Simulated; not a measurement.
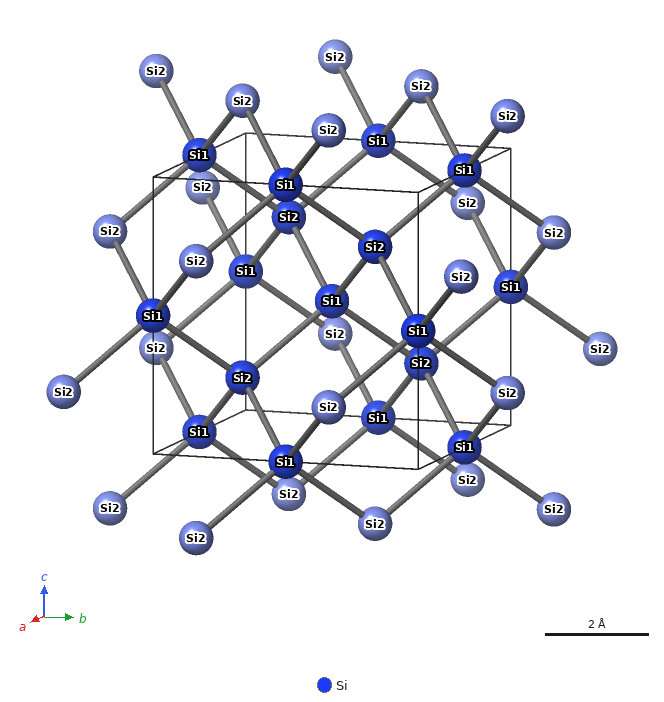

*The structure (ball-and-stick view of the cell 4 times as large as that of the calculation, set on its symmetry axes, seen slightly off an axis; neighbours outside the cell are drawn fainter; atoms are numbered from 1 in the order of the input).*

Near neighbours in the crystal (not all of them lie inside the picture): Si has 4 Si at 2.38 Å.

**Si: single-point calculation**

The run: single-point calculation of Si (Fd-3m, 2 atoms in the cell). Method and program: DFT, LDA, all-electron LAPW, scalar-relativistic, no spin polarisation.

The structure derives from an entry of the Crystallography Open Database. Its volume is 1.04 times that of the source entry. It belongs to a series of runs on one base structure; here: functional lda, volume scaled by 1.04. Figures and captions count atoms from 1; the log counts them from 0 in places.

## The input
```yaml
crystal:
  lattice:
    - [0.0, 2.7512039663, 2.7512039663]
    - [2.7512039663, 0.0, 2.7512039663]
    - [2.7512039663, 2.7512039663, 0.0]
  atoms:
    - { symbol: Si, position: [0.5, 0.5, 0.5] }
    - { symbol: Si, position: [0.75, 0.75, 0.75] }
kpoints:
  mp_grid: { grid: [11, 11, 11] }
scf:
  occupations: { method: fermi_dirac, width: 0.08 }
hamiltonian:
  xc: lda
  pseudopotentials: { kind: all_electron, lapw: { basis_error: 0.00025 } }
output:
  forces: true
  stress: true
  eigenvalues: true
```

Hardware: 1 thread of an Arm (aarch64) CPU, shared host.

## Log
```
LAPW: plane waves up to 8.232 Å⁻¹, error target 2.5e-4 eV per atom; small_component_spin mean_spin; Si in spheres of 1.191 Å, 12 of its electrons in bands, Dirac shells [] (how accurate: hamiltonian.pseudopotentials.lapw.basis_error, Limitations)
Engine: dft, aarch64-unknown-linux-gnu
Pseudopotentials: kind: all_electron
Pseudopotential: Si, LAPW, valence charge 12, lapw/all_electron/scalar/gaussian/Si, Koelling and Harmon's equation, gaussian nucleus
Functional definition: SPW92
  exchange = slater_x
  correlation = pw_c
Crystal: 2 atoms, lattice volume = 41.648 Å³
Basis set: ecut = 258.19972040993616 eV, 387 PW (Γ), exchange–correlation at level 2
Bands: 16, of which v1, the nominal top of the filled ones, is band 12 counted from 1 (11 counted from 0)
Symmetry: 48 space group operations
Space group: Fd-3m (ITA 227), of the structure as read, at distance tolerance 3.5e-5 Å
k-points: 56 of 1331
Non-local potential: Si, projectors of the file, none
Initial density: superposition of atomic densities (chi_scale 0.1, normalization cell)
Initial wavefunctions: plane waves of lowest kinetic energy (no species holds an atomic orbital)
Functional: x = slater, c = lda
iter 1 solved again at ethr=2.99e-3 eV; its pass at ethr=1.00e-1 eV (dr2=7.19e-1 eV) is discarded
SCF iter   1: F=—  HF=-15730.548497 eV  |F-HF|=—  |Δ(HF+E_count)|=         —  Δρ=4.03e-2  dr2=7.21e-1  ethr=2.99e-3  ⟨swp⟩=2.0  Hψ=6387  notcnv=0
preconditioner: auto → none  [insulator: Δε(μ)=0.944 eV  Ē_g=9.350 eV  σ=0.080 eV  W_gap=0.99  n_scr=14 (ndim 8)  ℏωp=16.3 eV  f_vac=0.000  D(μ)=0.00/eV (n_scr^D=0)  ε∞_Penn≈4.0]
SCF iter   2: F=—  HF=-15730.361523 eV  |F-HF|=—  |Δ(HF+E_count)|=   1.87e-1  Δρ=1.65e-2  dr2=1.02e-1  ethr=2.99e-3  ⟨swp⟩=2.0  Hψ=2570  notcnv=0
iter 3 solved again at ethr=1.30e-6 eV; its pass at ethr=4.27e-4 eV (dr2=3.13e-4 eV) is discarded
SCF iter   3: F=—  HF=-15730.332671 eV  |F-HF|=—  |Δ(HF+E_count)|=   2.89e-2  Δρ=1.22e-3  dr2=3.08e-4  ethr=1.30e-6  ⟨swp⟩=3.0  Hψ=4566  notcnv=0
SCF iter   4: F=—  HF=-15730.332551 eV  |F-HF|=—  |Δ(HF+E_count)|=         —  Δρ=1.01e-4  dr2=2.46e-6  ethr=1.28e-6  ⟨swp⟩=2.0  Hψ=2354  notcnv=0
the basis was enlarged: its passes take 179.2 KiB over the memory plan, 1 of 1 planned eigensolver slots
SCF iter   5: F=-15730.332550 eV  HF=-15730.332550 eV  |F-HF|=7.55e-9  |Δ(HF+E_count)|=   1.92e-6  Δρ=1.39e-5  dr2=8.09e-8  ethr=1.03e-8  ⟨swp⟩=2.3  Hψ=2370  notcnv=0
SCF 1 converged in 5 iterations: F = -15730.332550 eV  dr2 = 8.09e-8
```

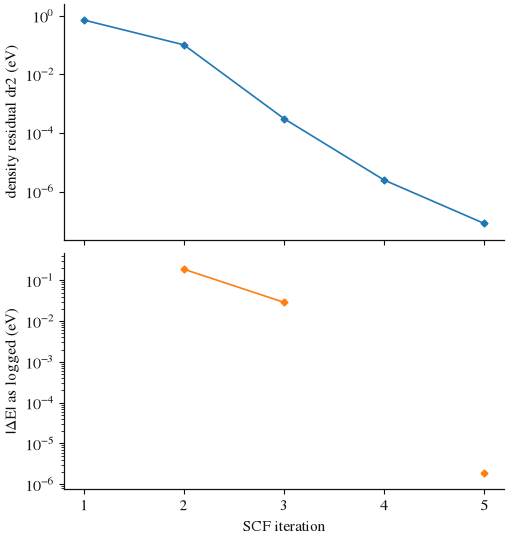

*Convergence of the self-consistent field: density residual dr2 and size of the energy change against the SCF iteration.*

The residual falls at every step.

```
SCF converged after 5 iterations
Free energy (F): -15730.332550 eV
Harris-Foulkes:  -15730.332550 eV  (|F-HF|=7.55e-9)
Internal energy: -15730.332175 eV  (E = F + TS)
E sigma→0 (E₀):  -15730.332362 eV
Entropy (-TS):   -0.000375 eV (-0.187 meV/atom)
Fermi energy:    7.095974 eV
--- Per-component energies (eV) ---
  E_band       = -1484.635310
  E_kinetic    = 15755.686568
  E_xc         = -1079.257567
  E_electrostatic = -30406.761175  (all electrons and nuclei)
  E_smearing   = -0.000375  (= −TS)
  E_closure    = 0.000000  (closes the sum)
  E_atoms      = -15718.460798  (free atoms, spherical and without spin; not in F)
  Σ components = -15730.332550   (vs F -15730.332550, Δ=0.00e0)
  Basis errors (estimates in eV, not in F): energy 1.1e-4 per atom: plane waves 1.0e-4 (6.1e-5 summed), levels above the bands 1.4e-33, relativity 1.8e-9, radial functions 9.4e-6, core shells 4.4e-14; eigenvalues (radial functions only) 1.8e-7; not estimated: angular momenta, meshes, grids; target (lapw.basis_error) 2.5e-4; muffin-tin radii Si 1.191 Å
--- Forces (eV/Å), atoms counted from 1 ---
  atom   1  Si     0.00000000    -0.00000000    -0.00000000
  atom   2  Si     0.00000000    -0.00000000     0.00000000
  max |Σ_I F_I| component: 1.39e-17 eV/Å
--- Stress (GPa, compression-positive) ---
       -4.780073       0.000000       0.000000
        0.000000      -4.780073       0.000000
        0.000000       0.000000      -4.780073
  P = ⅓ Tr σ = -4.7801 GPa (-47.801 kbar)
--- Band table (eV; the first three rows and the last of 56) ---
  k-point 0: bands = ["-126.0978", "-126.0911", "-82.9439", "-82.9439", "-82.9439", "-82.9293", "-82.9293", "-82.9293", "-4.8645", "6.8355", "6.8355", "6.8355", "9.3453", "9.3453", "9.3453", "9.5743"]
  k-point 1: bands = ["-126.0977", "-126.0912", "-82.9440", "-82.9440", "-82.9438", "-82.9294", "-82.9292", "-82.9292", "-4.7599", "5.8327", "6.6740", "6.6740", "9.2464", "9.5824", "9.5824", "10.4892"]
  k-point 2: bands = ["-126.0974", "-126.0915", "-82.9442", "-82.9442", "-82.9435", "-82.9297", "-82.9289", "-82.9289", "-4.4501", "4.1820", "6.3441", "6.3441", "8.8910", "10.0424", "10.0424", "12.0866"]
  k-point 55: bands = ["-126.0948", "-126.0941", "-82.9461", "-82.9459", "-82.9375", "-82.9357", "-82.9273", "-82.9271", "-1.0844", "-0.3678", "2.8564", "3.5343", "10.0771", "11.3530", "12.0023", "12.0250"]
```

## Results in brief

| quantity | value |
| --- | --- |
| outcome | converged |
| space group (tolerance 0.01 Å) | Fd-3m (227) |
| electrons in bands (core shells apart) | 24 |
| free energy | −15730.3325 eV |
| Fermi energy | 7.096 eV |
| pressure | −4.78 GPa |
| largest force (length of the vector) | under 0.001 eV/Å |
| wall time | 8 s |
| peak memory | 0.27 GiB |
